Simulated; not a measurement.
# H2BrO (doublet): PBE0, B3LYP, wB97X-V over a scan of the distance Br1–H2 along a hydrogen transfer, cc-pVDZ, part 2 of 3

Gaussian basis; cc-pVDZ, all electrons in the functionals. Earlier steps stand in the parts before.

### Step 9. PBE0, 1.736 Å

File in.yaml:

```yaml
crystal:
  periodic: [false, false, false]
  atoms:
    - {symbol: Br, position_ang: [-1.886465, 0.234988, 0.000000]}
    - {symbol: H, position_ang: [-0.150465, 0.234988, 0.000000]}
    - {symbol: O, position_ang: [0.892535, 0.234988, 0.000000]}
    - {symbol: H, position_ang: [1.144394, -0.704963, 0.000000]}
basis:
  gaussian: {orbitals: cc-pVDZ}
magnetization: {spin_polarized: true, initial_magnetization: 1}
hamiltonian: {xc: {name: PBE0}}
output: {forces: true, orbitals: {seedname: orbitals}}
```

Launch:

```bash
$ dft run in.yaml --threads 1 --pin off --events-out ev --progress --plain --max-ram 2393MiB
```

The log of the run:

```text
Functional definition: PBE0
  name "PBE0"
  cite "Adamo & Barone, J. Chem. Phys. 110, 6158 (1999) doi:10.1063/1.478522"
  cite "Perdew, Burke & Ernzerhof, Phys. Rev. Lett. 77, 3865 (1996) doi:10.1103/PhysRevLett.77.3865"
  parent pbe
  parameter a = 0.25
  parameter kappa = 0.804
  parameter beta = 0.06672455060314922
  exchange = (1 - a)*pbe_x(kappa = kappa, mu = beta*pi^2/3) + a*exact_x
  correlation = pbe_c(beta = beta)
531 factors; integrals over basis functions are off by at most 1.4e-3 eV
mean field evaluation 1: about -72108.3952 eV, gradient 3.5e1 eV
mean field evaluation 2: about -72090.2779 eV, gradient 7.1e1 eV
mean field evaluation 4: about -72112.6521 eV, gradient 8.1e0 eV
mean field evaluation 8: about -72113.0315 eV, gradient 6.5e-1 eV
mean field evaluation 16: about -72113.0336 eV, gradient 4.3e-4 eV
mean field evaluation 32: about -72113.1754 eV, gradient 7.7e-2 eV
mean field -72113.17593979 eV, -2650.1103357210 hartree, gradient 4.1e-6 eV, S^2 0.755760; 5 other end points of the search recorded, 0 dependent functions left out
the calculation of the forces begins
reference -72113.17595407 eV, -2650.1103362458 hartree; 23, 22 occupied and 28, 29 virtual orbitals, 531 factors
Total energy: -72113.17595407 eV, -2650.1103362458 hartree
Atom 0 at    -1.886465     0.234988     0.000000 Å, force    -1.023938    -0.158243     0.000000 eV/Å
Atom 1 at    -0.150465     0.234988     0.000000 Å, force     1.775396     0.265537    -0.000000 eV/Å
Atom 2 at     0.892535     0.234988     0.000000 Å, force    -0.545071    -0.231135     0.000000 eV/Å
Atom 3 at     1.144394    -0.704963     0.000000 Å, force    -0.206386     0.123842     0.000000 eV/Å
Dipole moment:     0.028577    -0.313400     0.000000 e Å
```

Wall time 7.5 s (1 thread of AMD EPYC 7R43, shared host).

From the report: ⟨S²⟩ of the determinant 0.756 (pure doublet: 0.75).

From 1.421 Å: -0.676 eV.

The fields below are evaluated on a grid from the run's orbitals.

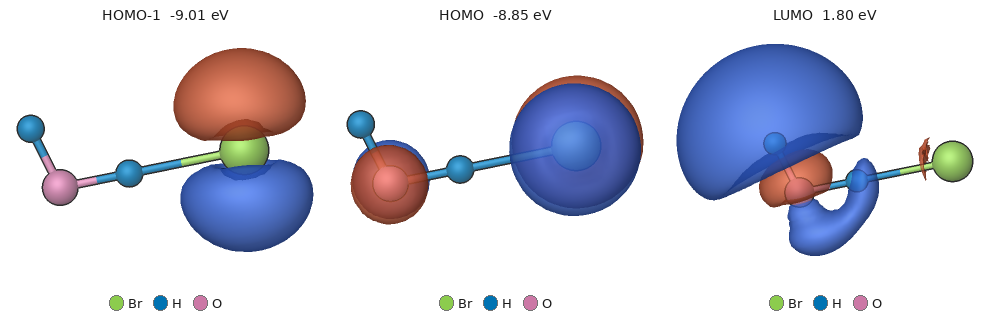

Frontier orbitals at PBE0/cc-pVDZ (alpha spin); each surface holds 70 % of the orbital's density, blue and red mark the sign.

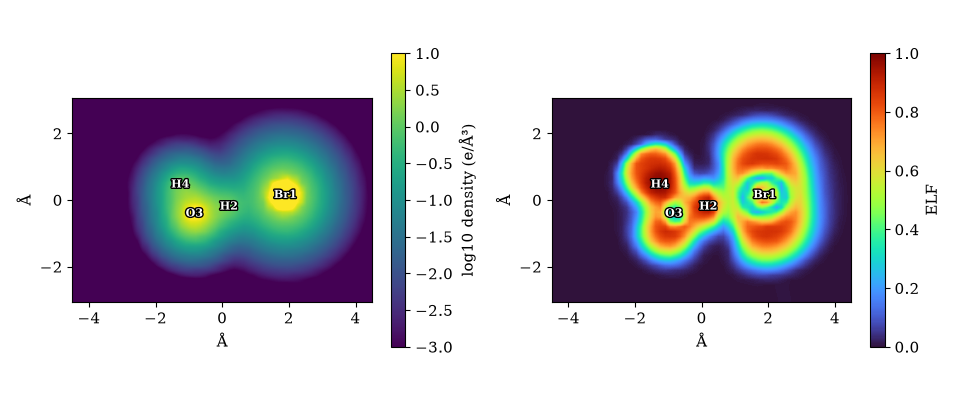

Density (left) and ELF (right) in a plane through or near 4 of the atoms.

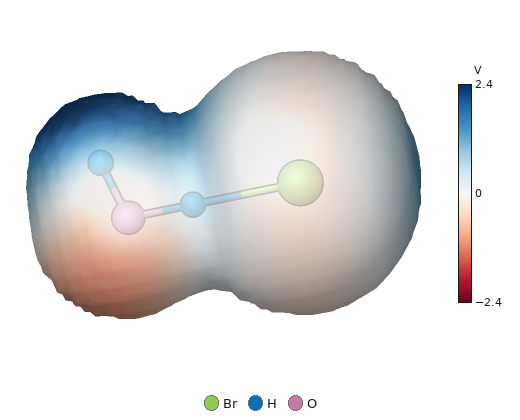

Electrostatic potential on the surface of density 0.002 e/bohr³; red is low, blue high. It runs from -1.14 V near O3 to 2.40 V near H4.

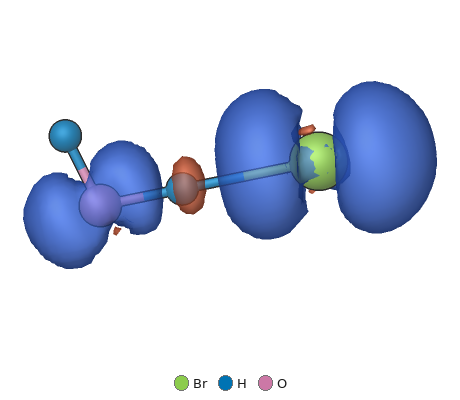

Spin density at ±0.04 e/Å³ (alpha excess blue, beta excess red).

### Step 10. PBE0, 1.789 Å

File in.yaml:

```yaml
crystal:
  periodic: [false, false, false]
  atoms:
    - {symbol: Br, position_ang: [-1.899715, 0.234988, 0.000000]}
    - {symbol: H, position_ang: [-0.110715, 0.234988, 0.000000]}
    - {symbol: O, position_ang: [0.879285, 0.234988, 0.000000]}
    - {symbol: H, position_ang: [1.131144, -0.704963, 0.000000]}
basis:
  gaussian: {orbitals: cc-pVDZ}
magnetization: {spin_polarized: true, initial_magnetization: 1}
hamiltonian: {xc: {name: PBE0}}
output: {forces: true, orbitals: {seedname: orbitals}}
```

Launched as before.

The log of the run:

```text
Functional definition: PBE0
  name "PBE0"
  cite "Adamo & Barone, J. Chem. Phys. 110, 6158 (1999) doi:10.1063/1.478522"
  cite "Perdew, Burke & Ernzerhof, Phys. Rev. Lett. 77, 3865 (1996) doi:10.1103/PhysRevLett.77.3865"
  parent pbe
  parameter a = 0.25
  parameter kappa = 0.804
  parameter beta = 0.06672455060314922
  exchange = (1 - a)*pbe_x(kappa = kappa, mu = beta*pi^2/3) + a*exact_x
  correlation = pbe_c(beta = beta)
531 factors; integrals over basis functions are off by at most 1.4e-3 eV
mean field evaluation 1: about -72108.7655 eV, gradient 3.4e1 eV
mean field evaluation 2: about -72091.7732 eV, gradient 6.8e1 eV
mean field evaluation 4: about -72113.0320 eV, gradient 3.0e0 eV
mean field evaluation 8: about -72113.1360 eV, gradient 1.8e-1 eV
mean field evaluation 16: about -72113.1361 eV, gradient 1.1e-4 eV
mean field evaluation 32: about -72113.2388 eV, gradient 4.2e-2 eV
mean field -72113.23885732 eV, -2650.1126478975 hartree, gradient 1.0e-7 eV, S^2 0.754272; 5 other end points of the search recorded, 0 dependent functions left out
the calculation of the forces begins
reference -72113.23887162 eV, -2650.1126484232 hartree; 23, 22 occupied and 28, 29 virtual orbitals, 531 factors
Total energy: -72113.23887162 eV, -2650.1126484232 hartree
Atom 0 at    -1.899715     0.234988     0.000000 Å, force    -1.081852    -0.144540     0.000000 eV/Å
Atom 1 at    -0.110715     0.234988     0.000000 Å, force     0.452293     0.272465    -0.000000 eV/Å
Atom 2 at     0.879285     0.234988     0.000000 Å, force     0.825377    -0.334880     0.000000 eV/Å
Atom 3 at     1.131144    -0.704963     0.000000 Å, force    -0.195819     0.206955     0.000000 eV/Å
Dipole moment:    -0.014047    -0.313783     0.000000 e Å
```

Wall time 7.5 s (1 thread of AMD EPYC 7R43, shared host).

From the report: ⟨S²⟩ of the determinant 0.754 (pure doublet: 0.75).

From 1.421 Å: -0.739 eV.

### Step 11. B3LYP, 1.321 Å

File in.yaml:

```yaml
crystal:
  periodic: [false, false, false]
  atoms:
    - {symbol: Br, position_ang: [-1.782715, 0.234988, 0.000000]}
    - {symbol: H, position_ang: [-0.461715, 0.234988, 0.000000]}
    - {symbol: O, position_ang: [0.996285, 0.234988, 0.000000]}
    - {symbol: H, position_ang: [1.248144, -0.704963, 0.000000]}
basis:
  gaussian: {orbitals: cc-pVDZ}
magnetization: {spin_polarized: true, initial_magnetization: 1}
hamiltonian: {xc: {name: B3LYP}}
```

The command is unchanged.

The log of the run (excerpt; [...] marks lines left out):

```text
Functional definition: B3LYP
  name "B3LYP"
  cite "Stephens, Devlin, Chabalowski & Frisch, J. Phys. Chem. 98, 11623 (1994) doi:10.1021/j100096a001"
  cite "Becke, Phys. Rev. A 38, 3098 (1988) doi:10.1103/PhysRevA.38.3098"
  cite "Lee, Yang & Parr, Phys. Rev. B 37, 785 (1988) doi:10.1103/PhysRevB.37.785"
  cite "Vosko, Wilk & Nusair, Can. J. Phys. 58, 1200 (1980) doi:10.1139/p80-159"
[...]
531 factors; integrals over basis functions are off by at most 1.5e-3 eV
[...]
mean field -72123.28302577 eV, -2650.4817642799 hartree, gradient 5.9e-6 eV, S^2 0.753679; 2 other end points of the search recorded, 0 dependent functions left out
reference -72123.28317897 eV, -2650.4817699101 hartree; 23, 22 occupied and 28, 29 virtual orbitals, 531 factors
Total energy: -72123.28317897 eV, -2650.4817699101 hartree
```

It took 6 s on 1 thread of AMD EPYC 7R43, shared host.

From the report: ⟨S²⟩ of the determinant 0.754 (pure doublet: 0.75).

### Step 12. B3LYP, 1.421 Å

File in.yaml:

```yaml
crystal:
  periodic: [false, false, false]
  atoms:
    - {symbol: Br, position_ang: [-1.807615, 0.234988, 0.000000]}
    - {symbol: H, position_ang: [-0.387015, 0.234988, 0.000000]}
    - {symbol: O, position_ang: [0.971385, 0.234988, 0.000000]}
    - {symbol: H, position_ang: [1.223244, -0.704963, 0.000000]}
basis:
  gaussian: {orbitals: cc-pVDZ}
magnetization: {spin_polarized: true, initial_magnetization: 1}
hamiltonian: {xc: {name: B3LYP}}
```

The command is unchanged.

The log of the run (excerpt; [...] marks lines left out):

```text
Functional definition: B3LYP
  name "B3LYP"
  cite "Stephens, Devlin, Chabalowski & Frisch, J. Phys. Chem. 98, 11623 (1994) doi:10.1021/j100096a001"
  cite "Becke, Phys. Rev. A 38, 3098 (1988) doi:10.1103/PhysRevA.38.3098"
  cite "Lee, Yang & Parr, Phys. Rev. B 37, 785 (1988) doi:10.1103/PhysRevB.37.785"
  cite "Vosko, Wilk & Nusair, Can. J. Phys. 58, 1200 (1980) doi:10.1139/p80-159"
[...]
533 factors; integrals over basis functions are off by at most 1.5e-3 eV
[...]
mean field -72123.62423630 eV, -2650.4943035356 hartree, gradient 5.6e-6 eV, S^2 0.755614; 6 other end points of the search recorded, 0 dependent functions left out
reference -72123.62438948 eV, -2650.4943091648 hartree; 23, 22 occupied and 28, 29 virtual orbitals, 533 factors
Total energy: -72123.62438948 eV, -2650.4943091648 hartree
```

It took 6.5 s on 1 thread of AMD EPYC 7R43, shared host.

From the report: ⟨S²⟩ of the determinant 0.756 (pure doublet: 0.75).

### Step 13. B3LYP, 1.473 Å

File in.yaml:

```yaml
crystal:
  periodic: [false, false, false]
  atoms:
    - {symbol: Br, position_ang: [-1.820715, 0.234988, 0.000000]}
    - {symbol: H, position_ang: [-0.347715, 0.234988, 0.000000]}
    - {symbol: O, position_ang: [0.958285, 0.234988, 0.000000]}
    - {symbol: H, position_ang: [1.210144, -0.704963, 0.000000]}
basis:
  gaussian: {orbitals: cc-pVDZ}
magnetization: {spin_polarized: true, initial_magnetization: 1}
hamiltonian: {xc: {name: B3LYP}}
```

The command is unchanged.

The log of the run (excerpt; [...] marks lines left out):

```text
Functional definition: B3LYP
  name "B3LYP"
  cite "Stephens, Devlin, Chabalowski & Frisch, J. Phys. Chem. 98, 11623 (1994) doi:10.1021/j100096a001"
  cite "Becke, Phys. Rev. A 38, 3098 (1988) doi:10.1103/PhysRevA.38.3098"
  cite "Lee, Yang & Parr, Phys. Rev. B 37, 785 (1988) doi:10.1103/PhysRevB.37.785"
  cite "Vosko, Wilk & Nusair, Can. J. Phys. 58, 1200 (1980) doi:10.1139/p80-159"
[...]
531 factors; integrals over basis functions are off by at most 1.5e-3 eV
[...]
mean field -72123.74316975 eV, -2650.4986742592 hartree, gradient 3.3e-6 eV, S^2 0.756741; 5 other end points of the search recorded, 0 dependent functions left out
reference -72123.74332290 eV, -2650.4986798876 hartree; 23, 22 occupied and 28, 29 virtual orbitals, 531 factors
Total energy: -72123.74332290 eV, -2650.4986798876 hartree
```

Wall time 7 s (1 thread of AMD EPYC 7R43, shared host).

From the report: ⟨S²⟩ of the determinant 0.757 (pure doublet: 0.75).

From 1.421 Å: -0.119 eV.

### Step 14. B3LYP, 1.526 Å

File in.yaml:

```yaml
crystal:
  periodic: [false, false, false]
  atoms:
    - {symbol: Br, position_ang: [-1.833965, 0.234988, 0.000000]}
    - {symbol: H, position_ang: [-0.307965, 0.234988, 0.000000]}
    - {symbol: O, position_ang: [0.945035, 0.234988, 0.000000]}
    - {symbol: H, position_ang: [1.196894, -0.704963, 0.000000]}
basis:
  gaussian: {orbitals: cc-pVDZ}
magnetization: {spin_polarized: true, initial_magnetization: 1}
hamiltonian: {xc: {name: B3LYP}}
```

Same command.

The log of the run (excerpt; [...] marks lines left out):

```text
Functional definition: B3LYP
  name "B3LYP"
  cite "Stephens, Devlin, Chabalowski & Frisch, J. Phys. Chem. 98, 11623 (1994) doi:10.1021/j100096a001"
  cite "Becke, Phys. Rev. A 38, 3098 (1988) doi:10.1103/PhysRevA.38.3098"
  cite "Lee, Yang & Parr, Phys. Rev. B 37, 785 (1988) doi:10.1103/PhysRevB.37.785"
  cite "Vosko, Wilk & Nusair, Can. J. Phys. 58, 1200 (1980) doi:10.1139/p80-159"
[...]
532 factors; integrals over basis functions are off by at most 1.6e-3 eV
[...]
mean field -72123.85359166 eV, -2650.5027321896 hartree, gradient 1.6e-6 eV, S^2 0.757542; 5 other end points of the search recorded, 0 dependent functions left out
reference -72123.85374479 eV, -2650.5027378170 hartree; 23, 22 occupied and 28, 29 virtual orbitals, 532 factors
Total energy: -72123.85374479 eV, -2650.5027378170 hartree
```

Wall time 4.7 s (1 thread of AMD EPYC 7R43, shared host).

From the report: ⟨S²⟩ of the determinant 0.758 (pure doublet: 0.75).

From 1.421 Å: -0.229 eV.

### Step 15. B3LYP, 1.578 Å

File in.yaml:

```yaml
crystal:
  periodic: [false, false, false]
  atoms:
    - {symbol: Br, position_ang: [-1.846965, 0.234988, 0.000000]}
    - {symbol: H, position_ang: [-0.268965, 0.234988, 0.000000]}
    - {symbol: O, position_ang: [0.932035, 0.234988, 0.000000]}
    - {symbol: H, position_ang: [1.183894, -0.704963, 0.000000]}
basis:
  gaussian: {orbitals: cc-pVDZ}
magnetization: {spin_polarized: true, initial_magnetization: 1}
hamiltonian: {xc: {name: B3LYP}}
```

Same command.

The log of the run (excerpt; [...] marks lines left out):

```text
Functional definition: B3LYP
  name "B3LYP"
  cite "Stephens, Devlin, Chabalowski & Frisch, J. Phys. Chem. 98, 11623 (1994) doi:10.1021/j100096a001"
  cite "Becke, Phys. Rev. A 38, 3098 (1988) doi:10.1103/PhysRevA.38.3098"
  cite "Lee, Yang & Parr, Phys. Rev. B 37, 785 (1988) doi:10.1103/PhysRevB.37.785"
  cite "Vosko, Wilk & Nusair, Can. J. Phys. 58, 1200 (1980) doi:10.1139/p80-159"
[...]
533 factors; integrals over basis functions are off by at most 1.4e-3 eV
[...]
mean field -72123.96706670 eV, -2650.5069023206 hartree, gradient 3.1e-6 eV, S^2 0.757652; 5 other end points of the search recorded, 0 dependent functions left out
reference -72123.96721981 eV, -2650.5069079473 hartree; 23, 22 occupied and 28, 29 virtual orbitals, 533 factors
Total energy: -72123.96721981 eV, -2650.5069079473 hartree
```

It took 4.6 s on 1 thread of AMD EPYC 7R43, shared host.

From the report: ⟨S²⟩ of the determinant 0.758 (pure doublet: 0.75).

From 1.421 Å: -0.343 eV.

### Step 16. B3LYP, 1.631 Å

File in.yaml:

```yaml
crystal:
  periodic: [false, false, false]
  atoms:
    - {symbol: Br, position_ang: [-1.860215, 0.234988, 0.000000]}
    - {symbol: H, position_ang: [-0.229215, 0.234988, 0.000000]}
    - {symbol: O, position_ang: [0.918785, 0.234988, 0.000000]}
    - {symbol: H, position_ang: [1.170644, -0.704963, 0.000000]}
basis:
  gaussian: {orbitals: cc-pVDZ}
magnetization: {spin_polarized: true, initial_magnetization: 1}
hamiltonian: {xc: {name: B3LYP}}
```

Same command.

The log of the run (excerpt; [...] marks lines left out):

```text
Functional definition: B3LYP
  name "B3LYP"
  cite "Stephens, Devlin, Chabalowski & Frisch, J. Phys. Chem. 98, 11623 (1994) doi:10.1021/j100096a001"
  cite "Becke, Phys. Rev. A 38, 3098 (1988) doi:10.1103/PhysRevA.38.3098"
  cite "Lee, Yang & Parr, Phys. Rev. B 37, 785 (1988) doi:10.1103/PhysRevB.37.785"
  cite "Vosko, Wilk & Nusair, Can. J. Phys. 58, 1200 (1980) doi:10.1139/p80-159"
[...]
533 factors; integrals over basis functions are off by at most 1.4e-3 eV
[...]
mean field -72124.09235975 eV, -2650.5115067551 hartree, gradient 4.5e-6 eV, S^2 0.756980; 5 other end points of the search recorded, 0 dependent functions left out
reference -72124.09251285 eV, -2650.5115123816 hartree; 23, 22 occupied and 28, 29 virtual orbitals, 533 factors
Total energy: -72124.09251285 eV, -2650.5115123816 hartree
```

It took 6 s on 1 thread of AMD EPYC 7R43, shared host.

From the report: ⟨S²⟩ of the determinant 0.757 (pure doublet: 0.75).

From 1.421 Å: -0.468 eV.

### Step 17. B3LYP, 1.684 Å

File in.yaml:

```yaml
crystal:
  periodic: [false, false, false]
  atoms:
    - {symbol: Br, position_ang: [-1.873465, 0.234988, 0.000000]}
    - {symbol: H, position_ang: [-0.189465, 0.234988, 0.000000]}
    - {symbol: O, position_ang: [0.905535, 0.234988, 0.000000]}
    - {symbol: H, position_ang: [1.157394, -0.704963, 0.000000]}
basis:
  gaussian: {orbitals: cc-pVDZ}
magnetization: {spin_polarized: true, initial_magnetization: 1}
hamiltonian: {xc: {name: B3LYP}}
```

The command is unchanged.

The log of the run (excerpt; [...] marks lines left out):

```text
Functional definition: B3LYP
  name "B3LYP"
  cite "Stephens, Devlin, Chabalowski & Frisch, J. Phys. Chem. 98, 11623 (1994) doi:10.1021/j100096a001"
  cite "Becke, Phys. Rev. A 38, 3098 (1988) doi:10.1103/PhysRevA.38.3098"
  cite "Lee, Yang & Parr, Phys. Rev. B 37, 785 (1988) doi:10.1103/PhysRevB.37.785"
  cite "Vosko, Wilk & Nusair, Can. J. Phys. 58, 1200 (1980) doi:10.1139/p80-159"
[...]
533 factors; integrals over basis functions are off by at most 1.4e-3 eV
[...]
mean field -72124.21944798 eV, -2650.5161771614 hartree, gradient 4.9e-6 eV, S^2 0.755775; 5 other end points of the search recorded, 0 dependent functions left out
reference -72124.21960110 eV, -2650.5161827887 hartree; 23, 22 occupied and 28, 29 virtual orbitals, 533 factors
Total energy: -72124.21960110 eV, -2650.5161827887 hartree
```

Wall time 6.5 s (1 thread of AMD EPYC 7R43, shared host).

From the report: ⟨S²⟩ of the determinant 0.756 (pure doublet: 0.75).

From 1.421 Å: -0.595 eV.

### Step 18. B3LYP, 1.736 Å

File in.yaml:

```yaml
crystal:
  periodic: [false, false, false]
  atoms:
    - {symbol: Br, position_ang: [-1.886465, 0.234988, 0.000000]}
    - {symbol: H, position_ang: [-0.150465, 0.234988, 0.000000]}
    - {symbol: O, position_ang: [0.892535, 0.234988, 0.000000]}
    - {symbol: H, position_ang: [1.144394, -0.704963, 0.000000]}
basis:
  gaussian: {orbitals: cc-pVDZ}
magnetization: {spin_polarized: true, initial_magnetization: 1}
hamiltonian: {xc: {name: B3LYP}}
```

Launched as before.

The log of the run (excerpt; [...] marks lines left out):

```text
Functional definition: B3LYP
  name "B3LYP"
  cite "Stephens, Devlin, Chabalowski & Frisch, J. Phys. Chem. 98, 11623 (1994) doi:10.1021/j100096a001"
  cite "Becke, Phys. Rev. A 38, 3098 (1988) doi:10.1103/PhysRevA.38.3098"
  cite "Lee, Yang & Parr, Phys. Rev. B 37, 785 (1988) doi:10.1103/PhysRevB.37.785"
  cite "Vosko, Wilk & Nusair, Can. J. Phys. 58, 1200 (1980) doi:10.1139/p80-159"
[...]
531 factors; integrals over basis functions are off by at most 1.4e-3 eV
[...]
mean field -72124.32602612 eV, -2650.5200938358 hartree, gradient 3.2e-6 eV, S^2 0.754480; 7 other end points of the search recorded, 0 dependent functions left out
reference -72124.32617930 eV, -2650.5200994652 hartree; 23, 22 occupied and 28, 29 virtual orbitals, 531 factors
Total energy: -72124.32617930 eV, -2650.5200994652 hartree
```

Run time: 7.5 s. Hardware: 1 thread of AMD EPYC 7R43, shared host.

From the report: ⟨S²⟩ of the determinant 0.754 (pure doublet: 0.75).

From 1.421 Å: -0.702 eV.

[end of part 2 of 3]
